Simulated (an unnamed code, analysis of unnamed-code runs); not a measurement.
## Vibrations at H_As in AlAs (F-43m)

Which modes are local to H_As in AlAs (F-43m), and how do they shift with mass?

Method: plane-wave PAW DFT, PBE; finite-displacement force constants among the atoms nearest to a defect, the others at rest; PAW set soft_1, in the unnamed code.

## 1. Starting point

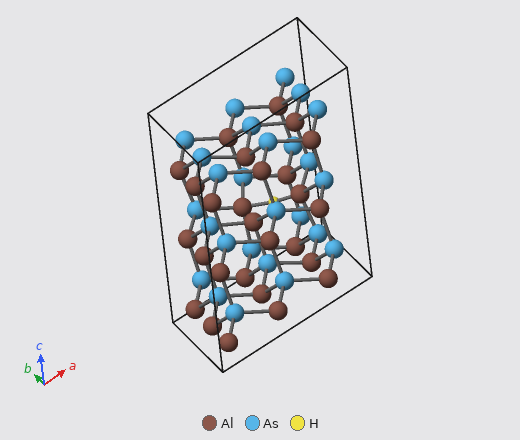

The starting structure, seen slightly off an axis (aluminium brown, arsenic blue, hydrogen yellow).

The cell holds 54 atoms: 27 Al, 26 As and 1 H. Cell: a = 12.150 Å, b = 12.150 Å, c = 12.150 Å, α = 60.0°, β = 60.0°, γ = 60.0°. It derives from AlAs (space group F-43m). Nearest the centre at fractional (0.417, 0.417, 0.417): H28 at 1.91 Å, Al33 at 2.33 Å, Al45 at 2.35 Å, Al27 at 2.36 Å, Al29 at 2.38 Å, As40 at 3.89 Å, As16 at 3.90 Å, As26 at 3.98 Å.

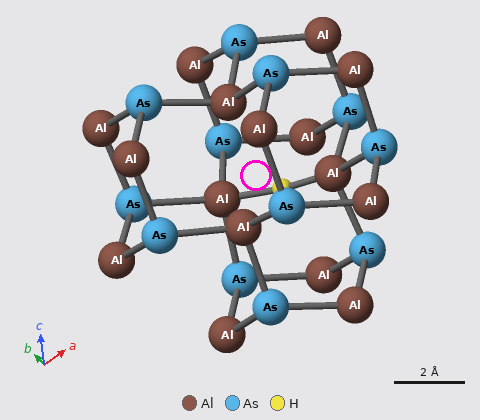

The atoms within 5 Å of the centre. A ring marks the centre wherever it is empty.

The cell's shortest repeat is 12.2 Å.

## 2. Vibrational modes, charge 0

Displacing only the atoms next to the defect is far cheaper than the whole cell and serves for modes that stay there; each atom costs up to six self-consistent solves.

The 7 atoms nearest to the defect's light atom are displaced in turn, the others stay at rest.

phon.q0/input.yaml

```yaml
crystal:
  lattice:
    - [0.0, 8.59147359, 8.59147359]
    - [8.59147359, 0.0, 8.59147359]
    - [8.59147359, 8.59147359, 0.0]
  atoms:
    - { symbol: Al, position: [-0.00347537363, -0.00337331486, 0.00394478805] }
    - { symbol: As, position: [0.07971015654, 0.07972592196, 0.08759487256] }
    - { symbol: Al, position: [-0.00376522646, -0.00344586574, 0.33788756603] }
    - { symbol: As, position: [0.07971620118, 0.07971526678, 0.4215416713] }
    - { symbol: Al, position: [-0.00347342808, -0.00338102871, 0.67147968944] }
    - { symbol: As, position: [0.07987951439, 0.08013463948, 0.75427793361] }
    - { symbol: Al, position: [-0.00028236934, 0.32905768998, 0.00273018076] }
    - { symbol: As, position: [0.08083123163, 0.41343401716, 0.08715345772] }
    - { symbol: Al, position: [-0.0002812536, 0.3290496517, 0.33706591755] }
    - { symbol: As, position: [0.08211651062, 0.4140983212, 0.4215588688] }
    - { symbol: Al, position: [-0.0044232998, 0.33028923499, 0.67135745696] }
    - { symbol: As, position: [0.08213712203, 0.41409567654, 0.75079235092] }
    - { symbol: Al, position: [-0.0039251925, 0.66382475615, 0.00433482759] }
    - { symbol: As, position: [0.08025028274, 0.74668560859, 0.08720080325] }
    - { symbol: Al, position: [0.00189383878, 0.66488919998, 0.33739116486] }
    - { symbol: As, position: [0.09895643966, 0.74051718741, 0.41454475183] }
    - { symbol: Al, position: [0.00190800644, 0.66488407129, 0.6643883496] }
    - { symbol: As, position: [0.08026295817, 0.7466769847, 0.75443353014] }
    - { symbol: Al, position: [0.32903729903, -0.00063834039, 0.00304117363] }
    - { symbol: As, position: [0.41344852703, 0.08065898319, 0.08723424111] }
    - { symbol: Al, position: [0.32904035372, -0.00064297125, 0.33713227219] }
    - { symbol: As, position: [0.41371422931, 0.08235485913, 0.42155619304] }
    - { symbol: Al, position: [0.33001284422, -0.00417469516, 0.67137116392] }
    - { symbol: As, position: [0.41371643581, 0.08236268504, 0.7509531332] }
    - { symbol: Al, position: [0.33048367645, 0.33037687197, 0.00386020087] }
    - { symbol: As, position: [0.41342141263, 0.41344452713, 0.09252683616] }
    - { symbol: Al, position: [0.33275180495, 0.33312276746, 0.34613123082] }
    - { symbol: H, position: [0.52842613438, 0.52765199431, 0.30621313641] }
    - { symbol: Al, position: [0.33277701923, 0.33312577956, 0.65655453385] }
    - { symbol: As, position: [0.41343168295, 0.41344542094, 0.74918368552] }
    - { symbol: Al, position: [0.32988561784, 0.66357416241, 0.00290973984] }
    - { symbol: As, position: [0.41596335336, 0.74830083453, 0.08054354341] }
    - { symbol: Al, position: [0.3624207773, 0.65058146438, 0.32776595942] }
    - { symbol: As, position: [0.41596927966, 0.74827858515, 0.42374273041] }
    - { symbol: Al, position: [0.32990138104, 0.66357271345, 0.67218433723] }
    - { symbol: As, position: [0.41505394241, 0.74568899997, 0.75391134135] }
    - { symbol: Al, position: [0.66380203764, -0.0039301777, 0.00435153034] }
    - { symbol: As, position: [0.74657789543, 0.08042639537, 0.08713486078] }
    - { symbol: Al, position: [0.66446713206, 0.0024072522, 0.33729169386] }
    - { symbol: As, position: [0.74005692147, 0.09956139285, 0.41447746681] }
    - { symbol: Al, position: [0.66446789125, 0.0024159305, 0.66440524532] }
    - { symbol: As, position: [0.74657898141, 0.08043239725, 0.75443827415] }
    - { symbol: Al, position: [0.66355461772, 0.33002998305, 0.00282988128] }
    - { symbol: As, position: [0.74883423447, 0.41604884087, 0.07995723437] }
    - { symbol: Al, position: [0.65189803085, 0.36268731567, 0.32699031372] }
    - { symbol: As, position: [0.7488382165, 0.41604482588, 0.42372197908] }
    - { symbol: Al, position: [0.66356421473, 0.33004103236, 0.67215106223] }
    - { symbol: As, position: [0.74543150626, 0.41543894482, 0.75385627947] }
    - { symbol: Al, position: [0.66650712488, 0.66659590122, -0.0033641188] }
    - { symbol: As, position: [0.74605553746, 0.74604948093, 0.08821441725] }
    - { symbol: Al, position: [0.66651054147, 0.66658881516, 0.33879660945] }
    - { symbol: As, position: [0.75154257473, 0.75205709527, 0.41871448387] }
    - { symbol: Al, position: [0.66567263476, 0.66609864403, 0.66839092515] }
    - { symbol: As, position: [0.75155221308, 0.75205946767, 0.74622543172] }
  host:
    repeats: [3, 3, 3]
    atoms:
      - { symbol: Al, position: [0.0, 0.0, 0.0] }
      - { symbol: As, position: [0.25, 0.25, 0.25] }
basis:
  ecutwfc: 420
  xc_grid: 2
hamiltonian:
  xc: pbe
  pseudopotentials: { kind: paw, paw: { folder: soft_1 } }
kpoints:
  mp_grid: { grid: [1, 1, 1] }
scf:
  occupations: { method: fermi_dirac, width: 0.01 }
  max_iter: 80
output: {}
checkpoint:
  read: "../q0.relax_smeared.run"
  write: "../phon.q0.run"
  compress: false
  write_wavefunctions: false
  write_every: 100000
phonons:
  supercell: [1, 1, 1]
  displaced_sites: [27, 31, 32, 33, 43, 44, 45]
```

Launch:

```
$ dft run input.yaml --threads 4 --pin off --max-ram 7536MiB --backend cpu --events-out ev --progress --plain --runs-dir out
```

Numbers of over 12 decimals in the logs are rounded to 6 here.

The program printed:

```text
[... repeated set-up lines and file paths are left out, and long positions are rounded to six places ...]
Engine: dft, aarch64-unknown-linux-gnu
Pseudopotentials: kind: paw
Pseudopotential: Al, paw, valence charge 3, recommended cutoff 420 eV (normal), soft_1/Al.paw
Pseudopotential: As, paw, valence charge 15, recommended cutoff 420 eV (normal), soft_1/As.paw
Pseudopotential: H, paw, valence charge 1, recommended cutoff 420 eV (normal), soft_1/H.paw
Functional definition: PBE
  parameter kappa = 0.804
  parameter beta = 0.066725
  exchange = pbe_x(kappa = kappa, mu = beta*pi^2/3)
  correlation = pbe_c(beta = beta)
Crystal: 54 atoms, lattice volume = 1268.332 Å³
Basis set: ecut = 420 eV, 24933 PW (Γ), exchange–correlation on 180×180×180 points (8 copies of the dense FFT grid, shifted against one another)
Bands: 290, of which v1, the nominal top of the filled ones, is band 236 counted from 1 (235 counted from 0)
Symmetry: 1 space group operations
k-points: 1
Non-local potential: Al, projectors of the file, l = 0: 2, l = 1: 2, l = 2: 1
Non-local potential: As, projectors of the file, l = 0: 2, l = 1: 2, l = 2: 3, l = 3: 1
Non-local potential: H, projectors of the file, l = 0: 2, l = 1: 1
PAW form: soft (Blöchl's): semilocal exchange-correlation on the pseudo side does not see the compensation charge
PAW one-centre angular grid: Al, 110 points (default); XC on 64 Gauss nodes
PAW one-centre angular grid: As, 590 points (default); XC on 64 Gauss nodes
PAW one-centre angular grid: H, 110 points (default); XC on 64 Gauss nodes
Initial density: read from a saved state, or passed on in memory by an earlier SCF of this step, an earlier step, the calling program or the single point that the run made first
Stability of the state it starts from, as read at its close in the unpolarized treatment: not read negative (Ritz values of 1 − χ₀K, real part plus size of imaginary part, from 1.0 to 1.3, by its mixing steps under no symmetry)
Initial wavefunctions: those read from a saved state, or passed on in memory by an earlier step or the calling program
Functional: x = pbe(κ = 0.804, μ = 0.219515), c = pbe(β = 0.066725)
iter 1 solved again at ethr=4.18e-12 eV; its pass at ethr=3.10e-3 eV (dr2=1.97e-8 eV) is discarded
SCF iter   1: F=—  HF=-140801.095142 eV  |F-HF|=—  |Δ(HF+E_count)|=         —  Δρ=9.75e-7  dr2=1.97e-8  ethr=4.18e-12  ⟨swp⟩=3.0  Hψ=824  notcnv=0
preconditioner: auto → Resta (q_TF=auto, 2.314 Å⁻¹)  ε∞=4.8  [insulator: Δε(μ)=1.715 eV  Ē_g=7.772 eV  σ=0.010 eV  W_gap=1.00  n_scr=282 (ndim 8)  ℏωp=15.2 eV  f_vac=0.014  D(μ)=0.00/eV (n_scr^D=0)  ε∞_Penn≈4.8]
SCF iter   2: F=—  HF=-140801.095142 eV  |F-HF|=—  |Δ(HF+E_count)|=   9.14e-9  Δρ=6.70e-7  dr2=9.44e-9  ethr=4.18e-12  ⟨swp⟩=2.0  Hψ=345  notcnv=0
SCF iter   3: F=—  HF=-140801.095142 eV  |F-HF|=—  |Δ(HF+E_count)|=   9.90e-9  Δρ=1.81e-7  dr2=6.79e-10  ethr=2.00e-12  ⟨swp⟩=2.0  Hψ=483  notcnv=0
SCF iter   4: F=-140801.095142 eV  HF=-140801.095142 eV  |F-HF|=5.82e-11  |Δ(HF+E_count)|=  4.07e-10  Δρ=5.75e-8  dr2=4.27e-11  ethr=1.00e-12  ⟨swp⟩=3.0  Hψ=1270  notcnv=0
SCF 1 converged in 4 iterations: F = -140801.095142 eV  dr2 = 4.27e-11
[...]
SCF 2 converged in 8 iterations: F = -140801.095130 eV  dr2 = 1.69e-12
[...]
SCF 3 converged in 6 iterations: F = -140801.095104 eV  dr2 = 3.74e-12
[...]
SCF 4 converged in 8 iterations: F = -140801.095105 eV  dr2 = 1.53e-12
[...]
SCF 5 converged in 6 iterations: F = -140801.095129 eV  dr2 = 4.31e-12
[...]
SCF 6 converged in 8 iterations: F = -140801.095133 eV  dr2 = 1.15e-12
[...]
SCF 7 converged in 6 iterations: F = -140801.095117 eV  dr2 = 4.40e-12
[...]
SCF 8 converged in 8 iterations: F = -140801.095113 eV  dr2 = 7.21e-13
[...]
SCF 9 converged in 5 iterations: F = -140801.095111 eV  dr2 = 5.12e-12
[...]
SCF 10 converged in 8 iterations: F = -140801.095111 eV  dr2 = 9.56e-13
[...]
SCF 11 converged in 5 iterations: F = -140801.095109 eV  dr2 = 5.15e-12
[...]
SCF 12 converged in 8 iterations: F = -140801.095109 eV  dr2 = 1.04e-12
[...]
SCF 13 converged in 5 iterations: F = -140801.095118 eV  dr2 = 5.50e-12
[...]
SCF 14 converged in 8 iterations: F = -140801.095111 eV  dr2 = 9.29e-13
[...]
SCF 39 converged in 6 iterations: F = -140801.095112 eV  dr2 = 2.04e-12
[...]
SCF 40 converged in 8 iterations: F = -140801.095107 eV  dr2 = 9.22e-13
[...]
SCF 41 converged in 6 iterations: F = -140801.095113 eV  dr2 = 2.05e-12
[...]
SCF 42 converged in 8 iterations: F = -140801.095109 eV  dr2 = 1.00e-12
[...]
SCF 43 converged in 6 iterations: F = -140801.095118 eV  dr2 = 2.02e-12
SCF converged after 4 iterations
Free energy (F): -140801.095142 eV
Harris-Foulkes:  -140801.095142 eV  (|F-HF|=5.82e-11)
Internal energy: -140801.095142 eV  (E = F + TS)
E sigma→0 (E₀):  -140801.095142 eV
Fermi energy:    6.623368 eV
--- Per-component energies (eV) ---
  E_band       = -7204.435794
  E_kinetic    = 3176.007862
  E_local      = -63994.623552  (includes V_loc(G=0)·N_el)
  E_nonlocal   = -9959.906519
  E_hartree    = 34654.002554
  E_xc         = -2851.786221
  E_vxc        = -2710.057853  (∫ρ·V_xc dr)
  E_paw        = -65029.082135  (= ΣΔE_a)
  E_vpaw       = -3023.860291  (= ΣTr[D̂ρ^β])
  E_aug_tail   = -0.001174  (compensation charges beyond the density's cutoff)
  E_ewald      = -36795.705957
  E_smearing   = -0.000000  (= −TS)
  E_closure    = 0.000000  (closes the sum)
  Σ components = -140801.095142   (vs F -140801.095142, Δ=0.00e0)
--- Forces (eV/Å), atoms counted from 1 ---
  atom   1  Al    -0.00013874    -0.00032334    -0.00013756
  atom   2  As     0.00011155     0.00050226    -0.00061301
  [... 13 atoms left out ...]
  atom  16  As    -0.00223905     0.00196151     0.00026838
  [... 5 atoms left out ...]
  atom  22  As    -0.00144918    -0.00103764    -0.00002068
  [... 3 atoms left out ...]
  atom  26  As    -0.00007297    -0.00007244     0.00011056
  atom  27  Al     0.00159397     0.00234342     0.00151218
  atom  28  H      0.00103865    -0.00042868    -0.00119922
  atom  29  Al    -0.00205692    -0.00191072     0.00127691
  atom  30  As    -0.00002002     0.00013883     0.00005494
  [... 2 atoms left out ...]
  atom  33  Al     0.00526487    -0.00490678     0.00330697
  [... 6 atoms left out ...]
  atom  40  As     0.00074703    -0.00092605     0.00031226
  [... 4 atoms left out ...]
  atom  45  Al    -0.00416450     0.00372327     0.00038753
  [... 9 atoms left out ...]
  max |Σ_I F_I| component: 2.11e-6 eV/Å
--- Band table (eV) ---
  k-point 0: bands = ["-28.7687", "-28.7682", "-28.7569", "-28.7568", [... 282 left out ...] "10.5151", "10.5649", "10.5837", "10.6232"]
--- Phonons: 42 displaced members + reference (amplitude 0.0025 Å, Σ member SCF iterations 283) ---
  symmetry images taken by strict's conditions (phonons.symmetry_images: auto; settled by no image being taken that strict refuses)
  force constants formed among 7 of 54 sites (H 27, As 31, Al 32, As 33, As 43, Al 44, As 45); the other 47 at rest. The modes move the named sites alone.
  the frequencies, the zero-point energy and the sums are of the block with the acoustic sum rule laid on its rows. Row sums over every site: 2.6e-4 eV/Å² at the most
  transpose residual: 3.8e-5 eV/Å²
  largest component of a force at the reference: 5.3e-3 eV/Å on a named site, 2.3e-3 eV/Å on a site at rest
  frequencies among the named sites at Γ of the cell (cm⁻¹): 88.28 119.11 127.18 134.58 168.51 178.53 184.58 186.50 187.60 188.38 189.79 196.14 197.21 235.35 255.37 269.37 341.93 345.18 588.63 686.15 1305.99
  unstable modes among the named sites: 0
  frequencies as built, with no sum rule (cm⁻¹): 88.28 119.11 127.18 134.58 168.51 178.53 184.58 186.50 187.60 188.38 189.79 196.14 197.21 235.35 255.37 269.37 341.94 345.18 588.65 686.16 1305.98
  zero-point energy: 0.382760 eV/cell   skipped modes (ω ≤ 0): 0
  not written: the harmonic force-constant file, the file of eigenvectors (these modes' are written with the force constants), the density of states and the dispersion, which are of every site
```

Run time: 5.4 min. Hardware: 4 threads of Arm Neoverse V2, shared host; peak memory 1.6 GiB.

Frequencies (cm⁻¹): 88, 119, 127, 135, 169, 179, 185, 186, 188, 188, 190, 196, 197, 235, 255, 269, 342, 345, 589, 686, 1306.

The highest modes, neighbours within 0.3 cm⁻¹ together, with the atoms that hold the largest share of the mass-weighted motion:

| mode (cm⁻¹) | modes | mostly on | share |
| --- | --- | --- | --- |
| 1306 | 1 | H28 | 0.99 |
| 686 | 1 | H28 | 0.99 |
| 589 | 1 | H28 | 0.90 |
| 345 | 1 | 2 Al atoms | 0.84 |
| 342 | 1 | 2 Al atoms | 0.81 |
| 269 | 1 | 2 Al atoms | 0.73 |
| 255 | 1 | 2 Al atoms | 0.66 |
| 235 | 1 | 2 Al atoms | 0.81 |
| 197 | 1 | 4 As atoms | 0.99 |
| 196 | 1 | 4 As atoms | 0.74 |
| 190 | 1 | 4 As atoms | 0.96 |
| 188 | 1 | 4 As atoms | 0.80 |

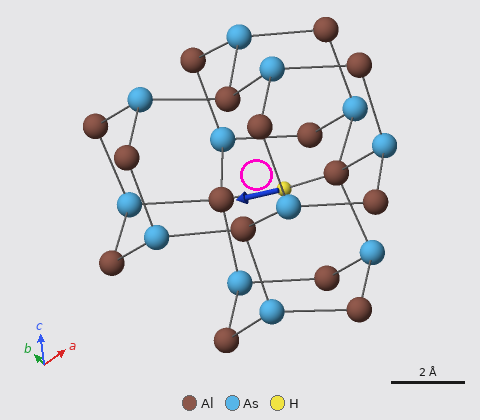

Displacements in the mode at 1306 cm⁻¹; arrows are exaggerated. A ring marks the centre wherever it is empty.

The same force constants with one atom's mass changed (harmonic; one of equivalent atoms and modes; a selection: the three modes with most weight on each atom were tried, and rows pass where the shift fits the atom's share). 0.113 u is the muon, whose zero-point motion makes the harmonic value poor.

| atom | mass (u) | new mass (u) | mode (cm⁻¹) | with the new mass (cm⁻¹) | old over new |
| --- | --- | --- | --- | --- | --- |
| H28 | 1.008 | 0.113 | 1306 | 3877 | 0.337 |
| H28 | 1.008 | 0.113 | 686 | 2036 | 0.337 |
| H28 | 1.008 | 2.014 | 1306 | 928 | 1.407 |
| H28 | 1.008 | 2.014 | 686 | 489 | 1.404 |
| H28 | 1.008 | 2.014 | 589 | 441 | 1.336 |
| H28 | 1.008 | 3.016 | 1306 | 763 | 1.713 |
| H28 | 1.008 | 3.016 | 686 | 404 | 1.696 |
| H28 | 1.008 | 3.016 | 589 | 385 | 1.529 |

## 3. Results

```
atoms displaced      : 7
highest modes        : 1306, 686, 589, 345 cm⁻¹
highest mode lies on : H28, share 0.99
```

What this shows: The highest mode among the displaced atoms lies at 1306 cm⁻¹, with a share of 0.99 on H28. More than 3 % above the host's highest zone-centre mode (382 cm⁻¹, from a linear-response run of the host's unit cell, which may be at another functional or a lower cutoff, so it is good to some per cent) lie 1306 cm⁻¹ (H28), 686 cm⁻¹ (H28), 589 cm⁻¹ (H28). A mode above the host's spectrum can't spread into the crystal, and holding atoms can only lower the highest mode, so that one is local unless the host has higher modes off the zone centre. In the relaxed cell the nearest neighbours of H28 are Al45 at 1.79 Å, Al33 at 1.79 Å and As44 at 3.05 Å. Whether the electrons beyond those of H⁺ bind to the hydrogen or fill the cell's lowest conduction state wasn't tested here; in the second case these are the modes of H⁺ beside free electrons. Deuterium moves the 1306 cm⁻¹ mode to 928 cm⁻¹, a ratio of 1.407 against √2 = 1.414 for a hydrogen on a fixed wall. Limits: harmonic modes at zero temperature, the far atoms held, one cell of 54 atoms sampled at the zone centre, and PBE's own bond lengths, which move frequencies by a few per cent.

[Logs are printed without paths, hosts, clocks, repeated set-up lines and the standing remarks that a program may print on its own settings, such as how far it seeks lower states.]

[Hosts, paths, dates, database ids (printed as entryN), source tags and the programs' standing remarks are cut or masked in the printed files.]

[For some hosts the program warned that the k-mesh of the response run may be too coarse for force constants and the static dielectric constant; such warnings are not shown here.]
